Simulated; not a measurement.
System: NiI2, space group R-3m.

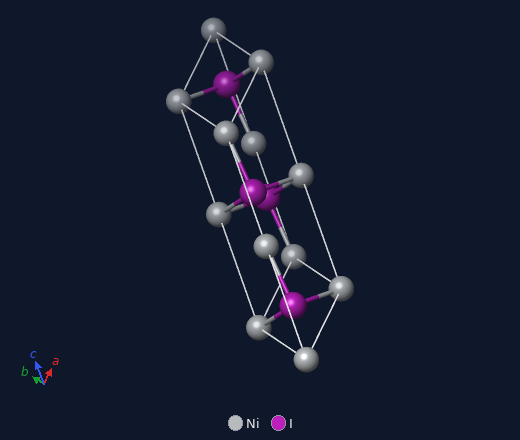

The structure (nickel light grey, iodine pink). Bonds to atoms that aren't drawn are left out. Some periodic images of atoms are drawn too.

The structure is trigonal, space group R-3m (No. 166). The conventional cell has a = 3.892 Å, b = 3.892 Å, c = 19.634 Å, α = 90.00°, β = 90.00°, γ = 120.00°. Nearest to Ni lie 6 I at 2.78 Å. Nearest to I lie 3 Ni at 2.78 Å. Farther neighbours and most contacts between anions are not listed.

```xyz
6
Lattice="1.9460 1.1235 6.5447 -1.9460 1.1235 6.5447 0.0000 -4.4941 13.0893" Properties=species:S:1:pos:R:3 pbc="T T T"
Ni    0.0000    0.0000    0.0000
Ni    0.0000   -2.2470    6.5447
I     0.0000    0.0000    4.9085
I     0.0000   -2.2470   11.4532
I     0.0000    0.0000   14.7255
I     0.0000   -2.2470   21.2702
```

Method: PBE with U = 6 eV on Ni d; plane-wave spin-polarised DFT, collinear, default PAW files, self-consistent single point. Run with cutoff 420 eV, 10×10×5 k-mesh, Fermi-Dirac occupations, smearing width 0.1 eV, search for lower states off, initial order antiferro q=(0,0,1/2) +-, supercell matrix ([1, 0, 0], [0, 1, 0], [0, 0, 2]), start orbitals matrices of the lowest run so far, starting moments 2 -2 0 0 0 0 μB. Functional: PBE with U = 6 eV on Ni d. The cell is a database entry; whether it is the phase that this substance takes at low temperature was not checked, so the results belong to this structure alone. The program's own search for lower states was off in the run that this rests on.

The database entry behind the starting cell differs from later determinations by our own check (an axis about 0.9 % short against later determinations), so it need not match the best structure at ambient conditions.

Q: Give the site moment at this level of theory.

Opposed moments of equal size cancel, so the cell has no net moment. Symmetry leaves 2 kinds of site among the 6 atoms, and equivalent atoms carry values of equal size. Of the site moment by atom, the largest in size is 1.53 μB, on Ni1.

Site moment by atom:

```csv
atom,site moment (μB)
Ni1,1.53
Ni2,-1.53
I3,0.05
I4,-0.05
I5,-0.05
I6,0.05
```

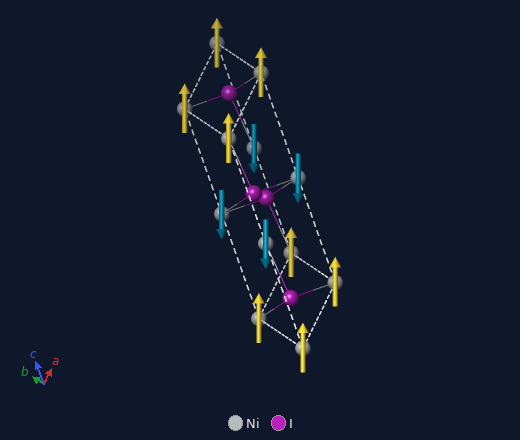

Site moment as arrows, the longest 1.53 μB. Up and down stand for the sign. Arrows give size and sign along the axis of quantisation, drawn up and down the page. The two directions have two colours.

Run time: 2.3 min on 2 threads of Arm Neoverse N1, shared host (SCF, PBE+U, spin-polarised, NiI2, 6 atoms, k-mesh 10×10×5, cutoff 420 eV).

[Logs and program files are shortened in this print: banners, set-up blocks, solver, clock and traceback lines can be left out without a mark of their own.]

[Logs are printed without paths, hosts, clocks, repeated set-up lines and the standing remarks that a program may print on its own settings, such as how far it seeks lower states.]

[Hosts, paths, dates, database ids (printed as entryN), source tags and the programs' standing remarks are cut or masked in the printed files.]

[Where a cell is said to come from a database of computed structures, the database is the Materials Project.]
